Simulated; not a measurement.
# LuTiF3: what a guessed cell relaxes into

Where does this trial cell of LuTiF3 go when cell and atoms are let free?

Program: an electronic-structure code. Level of theory: DFT PBE, scalar-relativistic, plane waves, PAW. These are calculated values, not measurements.

### 1 The structure to begin with

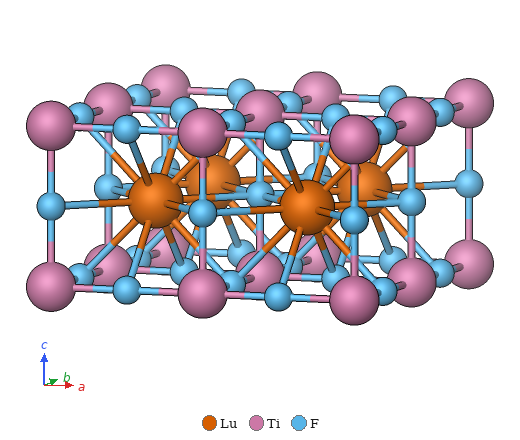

The starting structure, seen slightly off an axis (lutetium orange, titanium pink, fluorine blue). 2×2×1 cells are drawn. Atoms on the faces are drawn again on the opposite ones.

As a file:

```
Lu Ti F
1.0
     4.09539    0.00000    0.00000
     0.00000    4.09539    0.00000
     0.00000    0.00000    4.09539
Lu Ti F
1 1 3
Direct
  0.50000 0.50000 0.50000
  0.00000 0.00000 0.00000
  0.00000 0.50000 0.00000
  0.00000 0.00000 0.50000
  0.50000 0.00000 0.00000
```

Recipe of the guess: species swapped into a database cell of KCaF3 (Pm-3m, No. 221), with Lu on the K sites and Ti on the Ca sites. The dimensions are guesses.

### 2 The guess as it stands, on a coarse mesh

Contents of input.yaml:

```yaml
crystal:
  lattice:
    - [4.09539365, 0.0, 0.0]
    - [0.0, 4.09539365, 0.0]
    - [0.0, 0.0, 4.09539365]
  atoms:
    - { symbol: Lu, position: [0.5, 0.5, 0.5] }
    - { symbol: Ti, position: [0.0, 0.0, 0.0], spin: 1.0 }
    - { symbol: F, position: [0.0, 0.5, 0.0] }
    - { symbol: F, position: [0.0, 0.0, 0.5] }
    - { symbol: F, position: [0.5, 0.0, 0.0] }
basis:
  ecutwfc: 420
kpoints:
  mp_grid: { grid: [4, 4, 4] }
hamiltonian:
  xc: pbe
scf:
  occupations: { method: gaussian, width: 0.1 }
  lower_state_search: "off"
output:
  forces: true
  stress: true
  eigenvalues: true
  populations: true
magnetization:
  spin_polarized: true
```

On the command line:

```bash
$ dft run input.yaml --threads 1 --pin off --max-ram 2560MiB --backend cpu --events-out ev --progress --plain --runs-dir out
```

Standard output, shortened:

```text
Warning: RAYON_NUM_THREADS=1 ignored (pool sized by the plan → 1); use --threads N
Lu: projections on atomic orbitals take those of the free atom [Kr 4d10] 4f14 5s2 5p6 5d1 6s2, of charge +0.00 (hamiltonian.pseudopotentials.projection_atoms); the dataset's partial waves leave at most 5.1e-5 of an orbital's norm unspanned inside its sphere
[...]
Pseudopotentials: kind: paw
Pseudopotential: Lu, paw, valence charge 25, recommended cutoff 420 eV (normal), Lu.paw
Pseudopotential: Ti, paw, valence charge 12, recommended cutoff 420 eV (normal), Ti.paw
Pseudopotential: F, paw, valence charge 7, recommended cutoff 420 eV (normal), F.paw
Functional definition: PBE
[...]
Crystal: 5 atoms, lattice volume = 68.689 Å³
[...]
  atom   1  Lu     0.00000000     0.00000000     0.00000000
  atom   2  Ti    -0.00000000     0.00000000     0.00000000
  atom   3  F      0.00000000     0.00000000     0.00000000
  atom   4  F      0.00000000     0.00000000     0.00000000
  atom   5  F     -0.00000000    -0.00000000    -0.00000000
[...]
--- Stress (GPa, compression-positive) ---
       11.667931       0.000000       0.000000
        0.000000      11.667931       0.000000
       -0.000000       0.000000      11.667931
  P = ⅓ Tr σ = 11.6679 GPa (116.679 kbar)
--- Band table (eV; the first three rows and the last of 20) ---
[...]
--- Löwdin populations: 5 sites ---
  site symbol       q [e]    m [muB]
     0     Lu     24.4326     0.9103
     1     Ti     11.0671     1.9212
     2      F      7.4591     0.0451
     3      F      7.4591     0.0451
     4      F      7.4591     0.0451
  spilling = 0.002121 (of n_electrons = 58.000000)
```

Wall time 6 s (1 thread of Intel Xeon Platinum 8488C (Sapphire Rapids), shared host); peak memory 0.42 GiB.

By site:

```tsv
atom	moment in the atom's sphere (μB)	Löwdin electrons
Lu1	0.42	24.43
Ti2	1.27	11.07
F3	0.06	7.46
F4	0.06	7.46
F5	0.06	7.46
```

Read-out: pressure 11.7 GPa, largest force 0.00 eV/Å, gap on this mesh none (metal). A guess like this is first relaxed loosely on the coarse mesh.

### 3 Coarse relaxation

input.yaml, as its differences from that of step 2:

```diff
@@ -27 +27,6 @@
   spin_polarized: true
+relax:
+  adjacent_minimum: "off"
+  f_tol: 0.04
+  max_steps: 70
+  cell: { stress_tol: 0.4 }
```

On the command line:

```bash
$ dft run input.yaml --threads 1 --pin off --max-ram 2560MiB --backend cpu --events-out ev --progress --plain --runs-dir out
```

Standard output:

```text
Warning: RAYON_NUM_THREADS=1 ignored (pool sized by the plan → 1); use --threads N
Lu: projections on atomic orbitals take those of the free atom [Kr 4d10] 4f14 5s2 5p6 5d1 6s2, of charge +0.00 (hamiltonian.pseudopotentials.projection_atoms); the dataset's partial waves leave at most 5.1e-5 of an orbital's norm unspanned inside its sphere
Engine: dft, x86_64-unknown-linux-gnu
[... 5 set-up lines as earlier in the session ...]
  parameter kappa = 0.804
  parameter beta = 0.06672455060314922
  exchange = pbe_x(kappa = kappa, mu = beta*pi^2/3)
  correlation = pbe_c(beta = beta)
Crystal: 5 atoms, lattice volume = 68.689 Å³
Basis set: ecut = 420 eV, 1357 PW (Γ), exchange–correlation on 60×60×60 points (8 copies of the dense FFT grid, shifted against one another)
Bands: 36, of which v1, the nominal top of the filled ones, is band 29 counted from 1 (28 counted from 0)
Symmetry: 48 space group operations
Space group: Pm-3m (ITA 221), of the structure as read, at distance tolerance 4.1e-5 Å
Magnetic group: BNS 221.92 (UNI 1594), of the structure as read, at distance tolerance 4.1e-5 Å
k-points: 10 of 64
Non-local potential: Lu, projectors of the file, l = 0: 3, l = 1: 2, l = 2: 2, l = 3: 3
Non-local potential: Ti, projectors of the file, l = 0: 3, l = 1: 2, l = 2: 3, l = 3: 1
Non-local potential: F, projectors of the file, l = 0: 2, l = 1: 2, l = 2: 1
PAW form: soft (Blöchl's): semilocal exchange-correlation on the pseudo side does not see the compensation charge
PAW one-centre angular grid: Lu, 590 points (default); XC on 64 Gauss nodes
PAW one-centre angular grid: Ti, 590 points (default); XC on 64 Gauss nodes
PAW one-centre angular grid: F, 110 points (default); XC on 64 Gauss nodes
Initial density: superposition of atomic densities (chi_scale 0.1, normalization cell, long waves kept (reshape's long-wave potential 0.02 eV rms))
Starting moments: Σ|m| = 1 μB on 1 of 5 sites
Initial wavefunctions: pseudopotential atomic-orbital guess
Functional: x = pbe(κ = 0.804, μ = 0.2195149727645171), c = pbe(β = 0.06672455060314922)
SCF iter   1: F=—  HF=-19677.093167 eV  |F-HF|=—  |Δ(HF+E_count)|=         —  Δρ=1.89e-1 (↑1.89e-1 ↓1.83e-1)  dr2=1.25e2  dr2_m=3.47e-1  M=0.329 μB ∫|m|=0.541 μB  β_m=0.30  ethr=3.10e-3  ⟨swp⟩=4.8  Hψ=2694  notcnv=0
preconditioner: auto → Resta (q_TF=auto, 2.652 Å⁻¹)  ε∞=7.9  [insulator: Δε(μ)=0.112 eV  Ē_g=11.065 eV  σ=0.100 eV  W_gap=0.55  n_scr=18 (ndim 8)  ℏωp=29.0 eV  f_vac=0.000  D(μ)=4.92/eV (n_scr^D=56)  ε∞_Penn≈7.9]
spin=Collinear: Resta preconditioning applied to the charge; magnetization (m = ρ↑ − ρ↓) channel mixes plain (no charge-response kernel on spin).
SCF iter   2: F=—  HF=-19660.920455 eV  |F-HF|=—  |Δ(HF+E_count)|=    1.62e1  Δρ=9.65e-2 (↑9.65e-2 ↓4.59e-2)  dr2=1.84e1  dr2_m=5.22e-1  M=1.808 μB ∫|m|=1.817 μB  β_m=1.00  ethr=3.10e-3  ⟨swp⟩=4.5  Hψ=2146  notcnv=0  defer=20
preconditioner: auto → Kerker (q_TF=auto, 2.652 Å⁻¹)  [metal: Δε(μ)=0.023 eV  Ē_g=13.791 eV  σ=0.100 eV  W_gap=0.13  n_scr=18 (ndim 8)  ℏωp=31.0 eV  f_vac=0.000  D(μ)=6.58/eV (n_scr^D=80)]
spin=Collinear: Kerker preconditioning applied to the charge; magnetization (m = ρ↑ − ρ↓) channel mixes plain (no charge-response kernel on spin).
SCF iter   3: F=—  HF=-19659.469356 eV  |F-HF|=—  |Δ(HF+E_count)|=    1.45e0  Δρ=6.05e-2 (↑6.05e-2 ↓3.21e-2)  dr2=1.01e1  dr2_m=3.45e-1  M=1.395 μB ∫|m|=1.410 μB  β_m=0.30  ethr=3.10e-3  ⟨swp⟩=4.0  Hψ=1690  notcnv=0  defer=21
SCF iter   4: F=—  HF=-19658.667966 eV  |F-HF|=—  |Δ(HF+E_count)|=   8.01e-1  Δρ=2.88e-2 (↑2.88e-2 ↓1.86e-2)  dr2=1.37e0  dr2_m=8.88e-2  M=2.261 μB ∫|m|=2.269 μB  β_m=1.00  ethr=3.10e-3  ⟨swp⟩=3.1  Hψ=1410  notcnv=0  defer=21
SCF iter   5: F=—  HF=-19658.273613 eV  |F-HF|=—  |Δ(HF+E_count)|=   3.94e-1  Δρ=9.67e-3 (↑9.67e-3 ↓7.37e-3)  dr2=1.05e-1  dr2_m=1.40e-2  M=2.529 μB ∫|m|=2.540 μB  β_m=1.00  ethr=2.37e-3  ⟨swp⟩=3.5  Hψ=1652  notcnv=0  defer=23
SCF iter   6: F=—  HF=-19658.359230 eV  |F-HF|=—  |Δ(HF+E_count)|=   8.56e-2  Δρ=8.34e-3 (↑8.34e-3 ↓5.22e-3)  dr2=1.44e-1  dr2_m=5.81e-3  M=2.701 μB ∫|m|=2.714 μB  β_m=0.30  ethr=1.81e-4  ⟨swp⟩=2.4  Hψ=1383  notcnv=0  defer=29
Mixer restart at iter 6: flushing history
spin-set hold released at iteration 6 (site moments contracting): the magnetisation degrees of freedom join the quasi-Newton model from the next iteration; the mixer history was flushed
SCF iter   7: F=—  HF=-19658.400370 eV  |F-HF|=—  |Δ(HF+E_count)|=   4.11e-2  Δρ=4.81e-3 (↑4.81e-3 ↓4.54e-3)  dr2=3.69e-2  dr2_m=1.07e-3  M=2.668 μB ∫|m|=2.682 μB  β_m=0.51  ethr=1.81e-4  ⟨swp⟩=2.2  Hψ=1155  notcnv=0  defer=29
SCF iter   8: F=—  HF=-19658.446242 eV  |F-HF|=—  |Δ(HF+E_count)|=   4.59e-2  Δρ=4.76e-3 (↑4.76e-3 ↓3.07e-3)  dr2=4.47e-2  dr2_m=2.85e-3  M=2.779 μB ∫|m|=2.792 μB  β_m=0.53  ethr=6.37e-5  ⟨swp⟩=2.1  Hψ=1377  notcnv=0  defer=29
SCF iter   9: F=—  HF=-19658.449425 eV  |F-HF|=—  |Δ(HF+E_count)|=   3.18e-3  Δρ=2.87e-3 (↑2.87e-3 ↓1.22e-3)  dr2=6.37e-3  dr2_m=1.93e-3  M=2.811 μB ∫|m|=2.823 μB  β_m=0.73  ethr=6.37e-5  ⟨swp⟩=2.0  Hψ=1192  notcnv=0  defer=34
SCF iter  10: F=—  HF=-19658.454641 eV  |F-HF|=—  |Δ(HF+E_count)|=   5.22e-3  Δρ=1.79e-3 (↑1.79e-3 ↓1.25e-3)  dr2=1.85e-3  dr2_m=1.09e-3  M=2.908 μB ∫|m|=2.919 μB  β_m=0.64  ethr=1.10e-5  ⟨swp⟩=2.1  Hψ=1198  notcnv=0  defer=34
SCF iter  11: F=—  HF=-19658.456108 eV  |F-HF|=—  |Δ(HF+E_count)|=   1.47e-3  Δρ=1.11e-3 (↑9.79e-4 ↓1.11e-3)  dr2=2.42e-4  dr2_m=6.28e-4  M=2.957 μB ∫|m|=2.968 μB  β_m=0.82  ethr=3.20e-6  ⟨swp⟩=2.2  Hψ=1289  notcnv=0  defer=34
SCF iter  12: F=—  HF=-19658.460215 eV  |F-HF|=—  |Δ(HF+E_count)|=   4.11e-3  Δρ=1.63e-3 (↑1.63e-3 ↓5.43e-4)  dr2=4.30e-3  dr2_m=3.83e-4  M=2.999 μB ∫|m|=3.009 μB  β_m=0.78  ethr=4.17e-7  ⟨swp⟩=3.0  Hψ=1892  notcnv=0  defer=34  recentre
SCF iter  13: F=—  HF=-19658.459687 eV  |F-HF|=—  |Δ(HF+E_count)|=   5.29e-4  Δρ=3.41e-4 (↑3.23e-4 ↓3.41e-4)  dr2=3.97e-5  dr2_m=5.78e-5  M=2.997 μB ∫|m|=3.007 μB  β_m=0.82  ethr=4.17e-7  ⟨swp⟩=2.1  Hψ=1323  notcnv=0  defer=33
SCF iter  14: F=—  HF=-19658.459916 eV  |F-HF|=—  |Δ(HF+E_count)|=   2.30e-4  Δρ=1.05e-4 (↑1.05e-4 ↓1.01e-4)  dr2=1.31e-5  dr2_m=2.44e-6  M=2.999 μB ∫|m|=3.009 μB  β_m=0.86  ethr=6.84e-8  ⟨swp⟩=2.9  Hψ=1546  notcnv=0  defer=33
SCF iter  15: F=—  HF=-19658.459917 eV  |F-HF|=—  |Δ(HF+E_count)|=   1.11e-6  Δρ=7.00e-5 (↑7.00e-5 ↓4.35e-5)  dr2=1.57e-6  dr2_m=1.87e-6  M=2.999 μB ∫|m|=3.009 μB  β_m=0.93  ethr=2.27e-8  ⟨swp⟩=2.1  Hψ=1304  notcnv=0  defer=32
SCF iter  16: F=—  HF=-19658.459924 eV  |F-HF|=—  |Δ(HF+E_count)|=   6.80e-6  Δρ=3.54e-5 (↑3.54e-5 ↓1.31e-5)  dr2=2.55e-6  dr2_m=1.75e-7  M=2.999 μB ∫|m|=3.009 μB  β_m=0.96  ethr=2.71e-9  ⟨swp⟩=3.0  Hψ=1613  notcnv=0  defer=32
SCF iter  17: F=—  HF=-19658.459924 eV  |F-HF|=—  |Δ(HF+E_count)|=   2.44e-8  Δρ=1.29e-5 (↑1.29e-5 ↓8.86e-6)  dr2=1.12e-7  dr2_m=3.55e-8  M=2.999 μB ∫|m|=3.009 μB  β_m=0.90  ethr=2.71e-9  ⟨swp⟩=2.2  Hψ=1051  notcnv=0  defer=32
SCF iter  18: F=-19658.459924 eV  HF=-19658.459924 eV  |F-HF|=1.31e-9  |Δ(HF+E_count)|=   3.05e-8  Δρ=1.35e-6 (↑1.35e-6 ↓1.34e-6)  dr2=2.84e-9  dr2_m=1.88e-10  M=2.999 μB ∫|m|=3.009 μB  ethr=1.72e-10  ⟨swp⟩=10.3  Hψ=4018  notcnv=0
SCF 1 converged in 18 iterations: F = -19658.459924 eV  dr2 = 2.84e-9
relax step   1: F+E_penalty+E_count = -19658.45992427 eV  Δ(F+E_penalty+E_count) = +0.000e0 eV  max|allowed force component| = 2.743e-29 eV/Å  Δτ_max = 0.0000 Å  P = +11.668 GPa  Ω = 68.689 Å³  (18 SCF iters, dr2 threshold 1.00e-7 eV, accepted)
[... 23 lines left out ...]
relax step   2: F+E_penalty+E_count = -19658.69836122 eV  Δ(F+E_penalty+E_count) = -2.384e-1 eV  max|allowed force component| = 2.094e-29 eV/Å  Δτ_max = 0.0000 Å  P = +2.080 GPa  Ω = 74.971 Å³  energy of the carried Pulay correction = -2.000e-2 eV  (11 SCF iters, dr2 threshold 5.00e-7 eV, accepted)
[... 18 lines left out ...]
relax step   3: F+E_penalty+E_count = -19658.70499009 eV  Δ(F+E_penalty+E_count) = -6.629e-3 eV  max|allowed force component| = 1.780e-29 eV/Å  Δτ_max = 0.0000 Å  P = +0.332 GPa  Ω = 76.488 Å³  energy of the carried Pulay correction = -2.457e-2 eV  (11 SCF iters, dr2 threshold 5.00e-7 eV, accepted)
[... 14 lines left out ...]
relax step   4: F+E_penalty+E_count = -19658.75414592 eV  Δ(F+E_penalty+E_count) = -4.916e-2 eV  max|allowed force component| = 9.353e-30 eV/Å  Δτ_max = 0.0000 Å  P = +1.487 GPa  Ω = 76.488 Å³  stress off target by 1.49e0 GPa  SCF on the basis re-selected at this cell (its energy is not comparable with the rows above)  (9 SCF iters)
[... 16 lines left out ...]
relax step   5: F+E_penalty+E_count = -19658.75715639 eV  Δ(F+E_penalty+E_count) = -3.010e-3 eV  max|allowed force component| = 1.322e-29 eV/Å  Δτ_max = 0.0000 Å  P = +0.337 GPa  Ω = 77.816 Å³  energy of the carried Pulay correction = -4.529e-3 eV  (10 SCF iters, dr2 threshold 5.00e-7 eV, accepted)
[... 11 lines left out ...]
relax step   6: F+E_penalty+E_count = -19658.76210947 eV  Δ(F+E_penalty+E_count) = -4.953e-3 eV  max|allowed force component| = 2.175e-29 eV/Å  Δτ_max = 0.0000 Å  P = +0.367 GPa  Ω = 77.816 Å³  stress off target by 3.67e-1 GPa  SCF on the basis re-selected at this cell (its energy is not comparable with the rows above)  (7 SCF iters)
basis re-selected at this cell: Δ(F+E_penalty+E_count) = -4.953e-3 eV, ΔP = +0.030 GPa vs the last step (what re-selecting the basis moved, of the pressure what is left beyond the Pulay correction that the steps carried, after the strain that the cell walked since its last selection, with what the two solves' SCF thresholds leave and, on support functions, any second-order correction that the steps lacked; it is no measure of the basis error at this ecutwfc). This SCF's stress stands 3.67e-1 GPa from its target on what of the cell is left free (relax.cell.stress_tol is 4.00e-1 GPa) and its largest allowed force component is 2.17e-29 eV/Å (relax.f_tol is 4.00e-2 eV/Å): within both
SCF converged after 7 iterations
Magnetization: 2.7617 μB (30.3808 up, 27.6192 down)
Absolute magnetization: 2.7825 μB (∫|ρ↑−ρ↓|, with the PAW one-centre terms)
Spin contamination: 0.0047 ħ² per cell (⟨S²⟩ above its minimum at these occupations)
Per-site moments (μB) at R_I (Å): [(0.3352621410613241, 1.2452747065643464), (1.3330485717693754, 0.8805421894517373), (0.044126144179815495, 0.8805421894517373), (0.044126144179815356, 0.8805421894517373), (0.04412614417981531, 0.8805421894517376)]
Free energy (F): -19658.762109 eV
Harris-Foulkes:  -19658.762109 eV  (|F-HF|=2.29e-10)
Internal energy: -19658.738045 eV  (E = F + TS)
E sigma→0 (E₀):  -19658.750077 eV
Entropy (-TS):   -0.024064 eV (-4.813 meV/atom)
Fermi energy:    11.656080 eV
--- Per-component energies (eV) ---
  E_band       = -340.606373
  E_kinetic    = 1302.840351
  E_local      = -9446.697992  (includes V_loc(G=0)·N_el)
  E_nonlocal   = 812.393100
  E_hartree    = 3845.639991
  E_xc         = -551.436685
  E_vxc        = -682.241298  (∫ρ·V_xc dr)
  E_paw        = -9025.247555  (= ΣΔE_a)
  E_vpaw       = -18.188532  (= ΣTr[D̂ρ^β])
  E_aug_tail   = 0.006151  (compensation charges beyond the density's cutoff)
  E_ewald      = -6596.235406
  E_smearing   = -0.024064  (= −TS)
  E_closure    = 0.000000  (closes the sum)
  Σ components = -19658.762109   (vs F -19658.762109, Δ=0.00e0)
--- Forces (eV/Å), atoms counted from 1 ---
  atom   1  Lu    -0.00000000     0.00000000    -0.00000000
  atom   2  Ti    -0.00000000     0.00000000     0.00000000
  atom   3  F     -0.00000000     0.00000000    -0.00000000
  atom   4  F      0.00000000     0.00000000    -0.00000000
  atom   5  F     -0.00000000     0.00000000    -0.00000000
  max |Σ_I F_I| component: 3.85e-29 eV/Å
--- Stress (GPa, compression-positive) ---
        0.367339       0.000000       0.000000
        0.000000       0.367339       0.000000
       -0.000000       0.000000       0.367339
  P = ⅓ Tr σ = 0.3673 GPa (3.673 kbar)
--- Band table (eV; the first three rows and the last of 20) ---
  k-point 0 ↑: bands = ["-47.2839", "-46.5172", "-22.8710", "-22.8710", "-22.8710", "-17.9172", "-17.9172", "-17.9172", "-14.6797", "-14.3635", "-14.3635", "3.2479", "3.2479", "3.2479", "3.9738", "3.9738", "3.9738", "4.0974", "4.1233", "4.1233", "4.1233", "4.5252", "4.5252", "4.5252", "4.5816", "4.5816", "4.5816", "8.3349", "10.7117", "10.7117", "10.7117", "11.0068", "11.0068", "12.9654", "12.9654", "13.3552"]
[... 3 lines left out ...]
--- Relaxed structure (4 steps of the walk, 4 accepted, 2 SCFs on fresh bases) ---
  F+E_penalty+E_count = -19658.76210947 eV   max|allowed force component| = 2.175e-29 eV/Å   (the final SCF, on the basis selected at the relaxed cell)
  cell:  # Å, volume = 77.8160 Å³
    - [4.269295464008424, -9.067920154823235e-34, -8.9876730738071e-34]
    - [-8.02470810161354e-36, 4.269295464008423, 0.0]
    - [-1.2839532962581574e-34, 0.0, 4.269295464008423]
  atoms:
    - { symbol: Lu, position: [0.5, 0.5, 0.5] }
    - { symbol: Ti, position: [-3.056737815286738e-35, 9.797236588116423e-37, -1.1756683904842958e-36] }
    - { symbol: F, position: [-1.097290497797912e-35, 0.5, -1.959447317432243e-37] }
    - { symbol: F, position: [-1.685124693058148e-35, -4.898618293752404e-36, 0.5] }
    - { symbol: F, position: [0.5, -5.878341952470301e-36, -1.959447317468212e-37] }
--- Löwdin populations: 5 sites ---
  site symbol       q [e]    m [muB]
     0     Lu     24.3556     0.6866
     1     Ti     11.0046     1.9477
     2      F      7.5025     0.0342
     3      F      7.5025     0.0342
     4      F      7.5025     0.0342
  spilling = 0.002281 (of n_electrons = 58.000000)
```

Run time: 27 s. Hardware: 1 thread of Intel Xeon Platinum 8488C (Sapphire Rapids), shared host; peak memory 0.46 GiB.

Relaxation path:

```
step  E - E(step 1) (eV/cell)  largest force component (eV/Å)  pressure (GPa)  volume (Å³)
   1                   0.0000                          0.0000           11.67        68.69
   2                  -0.2384                          0.0000            2.08        74.97
   3                  -0.2451                          0.0000            0.33        76.49
   4                  -0.2942                          0.0000            1.49        76.49
   5                  -0.2972                          0.0000            0.34        77.82
   6                  -0.3022                          0.0000            0.37        77.82
```

Step 1 is the start. Steps 4, 6 each repeat the geometry before them on a plane-wave basis chosen anew, so the energy can jump there without any move.

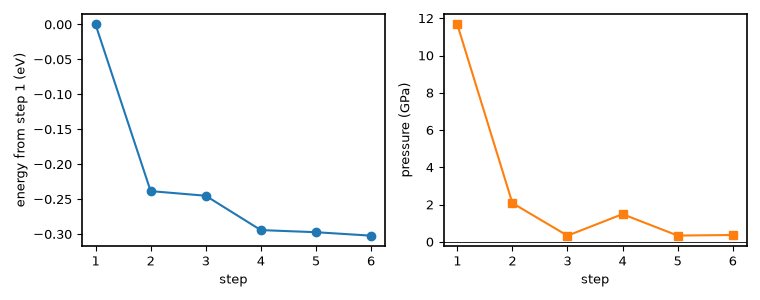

Energy and pressure along the relaxation.

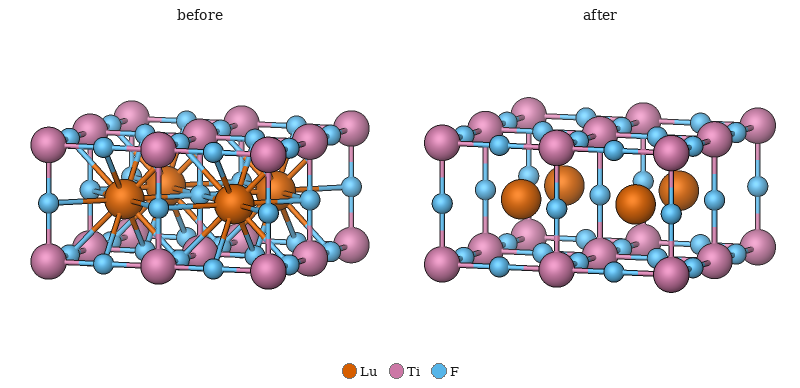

Before and after, at one scale.

|  | before | after | change |
| --- | --- | --- | --- |
| a (Å) | 4.095 | 4.269 | +4.2 % |
| b (Å) | 4.095 | 4.269 | +4.2 % |
| c (Å) | 4.095 | 4.269 | +4.2 % |
| volume (Å³/atom) | 13.74 | 15.56 | +13.3 % |
| shortest distance (Å) | 2.048 | 2.135 | +4.2 % |
| space group (0.01 Å) | Pm-3m | Pm-3m | same |

Forces and stress were held to the start's 48 operations: a distortion of lower symmetry was not tested.

Per atom:

```tsv
atom	moment in the atom's sphere (μB)	Löwdin electrons
Lu1	0.34	24.36
Ti2	1.33	11.00
F3	0.04	7.50
F4	0.04	7.50
F5	0.04	7.50
```

(Part 1 of 3 ends here.)
